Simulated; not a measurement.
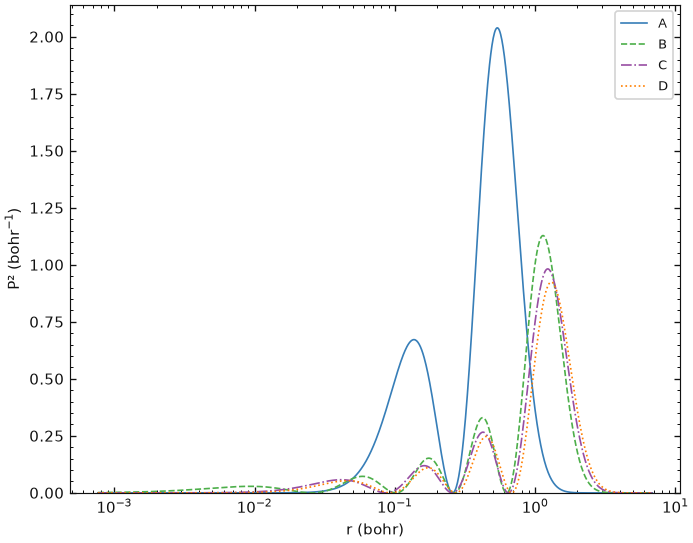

The radial probability densities P² (large components) of 5s, 4d5/2, 5p1/2 and 5p3/2. A is 4d5/2; B is 5s; C is 5p1/2; D is 5p3/2. 4d5/2: outer maximum at 0.537 bohr, ⟨r⟩ = 0.609 bohr, 1 node, eigenvalue −190.6 eV; 5s: outer maximum at 1.14 bohr, ⟨r⟩ = 1.26 bohr, 4 nodes, eigenvalue −82.2 eV; 5p1/2: outer maximum at 1.23 bohr, ⟨r⟩ = 1.39 bohr, 3 nodes, eigenvalue −60.7 eV; 5p3/2: outer maximum at 1.30 bohr, ⟨r⟩ = 1.47 bohr, 3 nodes, eigenvalue −55.2 eV.

**Run report: Dy³⁺, atomic calculation**

- system: the Dy³⁺ ion in the configuration [Xe] 4f8 5d1 (4f5/2: 6, 4f7/2: 2, 5d3/2: 1).
- method: Dirac Kohn-Sham, PBE, spin-unpolarised, spherical densities, finite nucleus (the in-house radial solver)

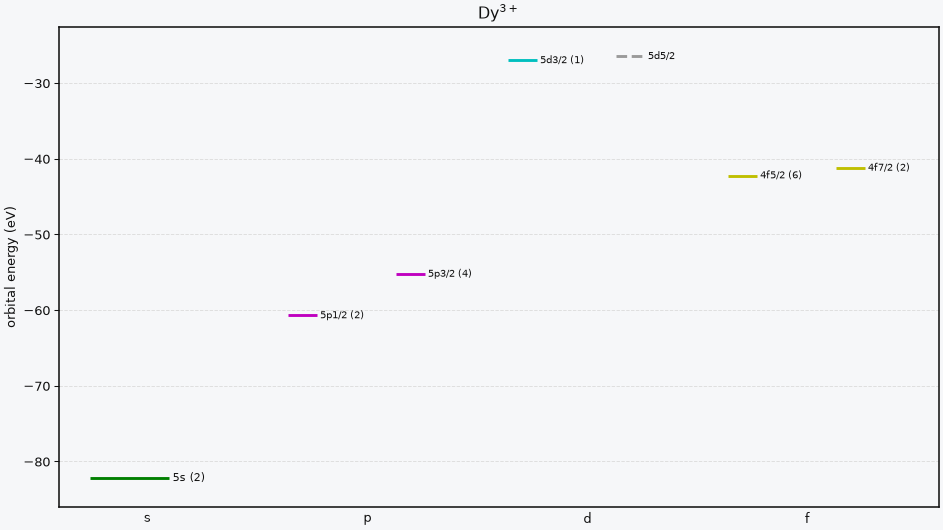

The outer levels are drawn by angular momentum (occupations in brackets, the lower j at the left of each column, empty levels dashed). The highest occupied level is 5d3/2 at −27.0 eV. The highest 3 occupied levels, from the top down, are 5d3/2 (−27.0 eV), 4f7/2 (−41.2 eV), 4f5/2 (−42.2 eV). The lowest empty level drawn is 5d5/2 at −26.5 eV. Spin-orbit splittings: 5d 0.545 eV, 4f 1.01 eV, 5p 5.48 eV.

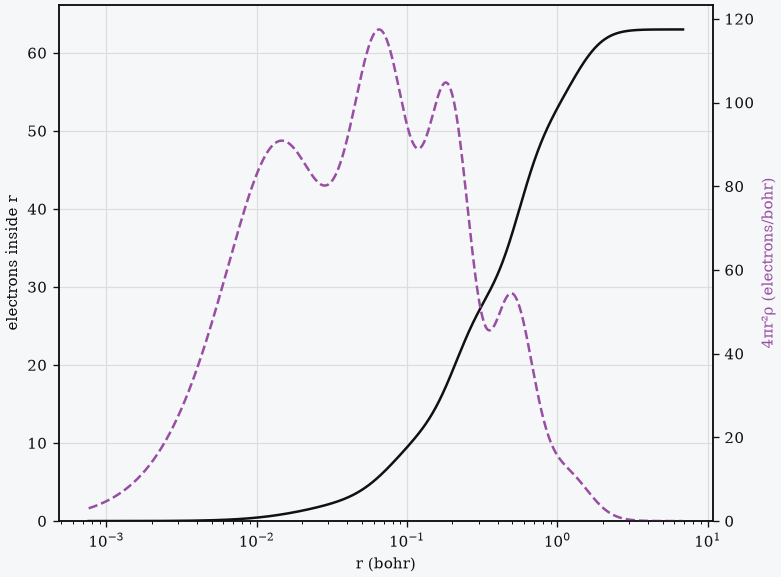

The number of electrons inside radius r (solid) and the radial density 4πr²ρ (dashed). The count levels off at 63 electrons. Half of them lie within 0.397 bohr, 90 % within 1.29 bohr and 99 % within 2.37 bohr. The radial density has minima at 0.0283, 0.119 and 0.352 bohr, where the count stands at 2.0, 11.2 and 29.4; these part the shells that the density resolves.

Input and output of the run follow.

## The input
```
Z 66
configuration [Xe] 4f6 4f2 5d1 5d0
relativity Dirac
functional pbe,pbe
spin unpolarised
j_filling energy
nucleus finite rms 5.2218 fm
c 137.035999084
```

Energies in input and log are in hartree, lengths in bohr (the nuclear radius in fm).

## The program's output
```
1s1/2   1   2.0000       -1970.86663068
2s1/2   1   2.0000        -329.27665805
2p1/2   1   2.0000        -313.25054337
2p3/2   1   4.0000        -283.84799124
3s1/2   1   2.0000         -74.51255637
3p1/2   1   2.0000         -67.51634002
3p3/2   1   4.0000         -61.41216394
3d3/2   1   4.0000         -49.37712472
3d5/2   1   6.0000         -48.04483386
4s1/2   1   2.0000         -15.95464047
4p1/2   1   2.0000         -13.19020637
4p3/2   1   4.0000         -11.81515780
4d3/2   1   4.0000          -7.25589269
4d5/2   1   6.0000          -7.00487639
4f5/2   1   6.0000          -1.55134478
4f7/2   1   2.0000          -1.51440373
5s1/2   1   2.0000          -3.01943144
5p1/2   1   2.0000          -2.23068121
5p3/2   1   4.0000          -2.02944697
5d3/2   1   1.0000          -0.99213698
5d5/2   1   0.0000          -0.97210350
Etot -12165.195527153519
Ekin 13342.817161277966
Encl -29904.82182453564
Eh 4659.791909126756
Exc -262.98277302260004
err 4.202454125186209e-09
it 14
```

## Orbitals

| orbital | occupation | energy (eV) | ⟨r⟩ (bohr) | outer maximum (bohr) |
| --- | --- | --- | --- | --- |
| 1s | 2 | −53630.0 | 0.02112 | 0.0134 |
| 2s | 2 | −8960.1 | 0.08923 | 0.0762 |
| 2p1/2 | 2 | −8524.0 | 0.07438 | 0.0574 |
| 2p3/2 | 4 | −7723.9 | 0.08144 | 0.0634 |
| 3s | 2 | −2027.6 | 0.2341 | 0.216 |
| 3p1/2 | 2 | −1837.2 | 0.2238 | 0.203 |
| 3p3/2 | 4 | −1671.1 | 0.2372 | 0.216 |
| 3d3/2 | 4 | −1343.6 | 0.2097 | 0.171 |
| 3d5/2 | 6 | −1307.4 | 0.2138 | 0.174 |
| 4s | 2 | −434.148 | 0.5286 | 0.494 |
| 4p1/2 | 2 | −358.924 | 0.5387 | 0.497 |
| 4p3/2 | 4 | −321.507 | 0.5687 | 0.524 |
| 4d3/2 | 4 | −197.443 | 0.5988 | 0.528 |
| 4d5/2 | 6 | −190.612 | 0.6093 | 0.537 |
| 5s | 2 | −82.163 | 1.256 | 1.14 |
| 5p1/2 | 2 | −60.700 | 1.388 | 1.23 |
| 5p3/2 | 4 | −55.224 | 1.474 | 1.30 |
| 4f5/2 | 6 | −42.214 | 0.7641 | 0.526 |
| 4f7/2 | 2 | −41.209 | 0.7737 | 0.531 |
| 5d3/2 | 1 | −26.997 | 2.015 | 1.67 |
| 5d5/2 | 0 | −26.452 | 2.053 | 1.70 |

## Slater integrals of the outer shells (hartree)

| integral | value |
| --- | --- |
| F0(5d3/2,5d3/2) | 0.4481 |
| F2(5d3/2,5d3/2) | 0.2356 |
| F4(5d3/2,5d3/2) | 0.1563 |
| F0(5d3/2,4f7/2) | 0.5692 |
| F2(5d3/2,4f7/2) | 0.1467 |
| F4(5d3/2,4f7/2) | 0.0722 |
| G1(5d3/2,4f7/2) | 0.0673 |
| G3(5d3/2,4f7/2) | 0.0554 |
| G5(5d3/2,4f7/2) | 0.0425 |
| F0(5d3/2,4f5/2) | 0.5700 |
| F2(5d3/2,4f5/2) | 0.1451 |
| F4(5d3/2,4f5/2) | 0.0710 |
| G1(5d3/2,4f5/2) | 0.0652 |
| G3(5d3/2,4f5/2) | 0.0541 |
| G5(5d3/2,4f5/2) | 0.0415 |
| F0(5d3/2,5p3/2) | 0.5088 |
| F2(5d3/2,5p3/2) | 0.2531 |
| G1(5d3/2,5p3/2) | 0.3043 |
| G3(5d3/2,5p3/2) | 0.1883 |
| F0(5d3/2,5d5/2) | 0.4439 |

## Summary

- outcome: converged
- total energy: −12165.1955 hartree
- kinetic energy: 13342.8172 hartree
- electron–nucleus energy: −29904.8218 hartree
- Hartree energy: 4659.7919 hartree
- exchange–correlation energy: −262.982773 hartree
- radius at density 0.001 e/bohr³: 3.39 bohr
- SCF iterations: 14
- hardware: 1 CPU thread, shared host

The run behind this took 0.21 s (wall time) on one thread (processor not recorded).
